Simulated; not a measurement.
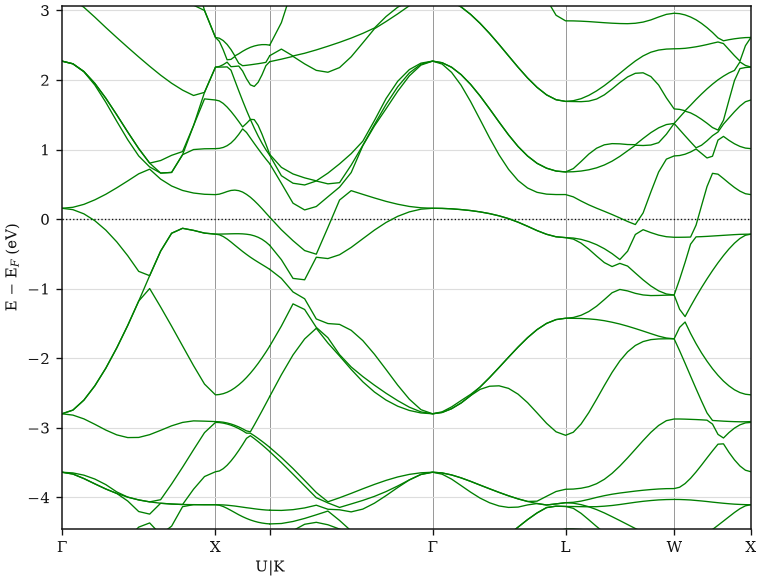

Band structure. Energies are counted from the Fermi level.

What lattice type does the k path imply?

Answer. A face-centred cubic lattice: the path Γ–X–U|K–Γ–L–W–X runs through the special points of its Brillouin zone.

Structure: Mo₂Rh, space group Fm-3m (No. 225), 3 atoms in the cell; a = 4.23 Å, b = 4.23 Å, c = 4.23 Å, α = 60.00°, β = 60.00°, γ = 60.00°.

Level of theory: DFT PBE, scalar-relativistic, plane waves, PAW, no spin polarisation, 14×14×14 k mesh, 420 eV cutoff, Gaussian smearing of 0.1 eV.

Does this material conduct, going by its bands?

Answer. A metal: bands cross the Fermi level along this path.

Which levels at W lie nearest to the Fermi level?

Answer. At W the nearest levels lie 0.26 eV below and 0.91 eV above the Fermi level.

The structure is an invented one, so it need not be a known or stable phase.

Cost: the PBE single point behind this (3 atoms in its input) needed 35 s on one thread of Arm Neoverse V2, with a peak memory of 0.43 GiB. The host was shared with other jobs. The program was a development build.
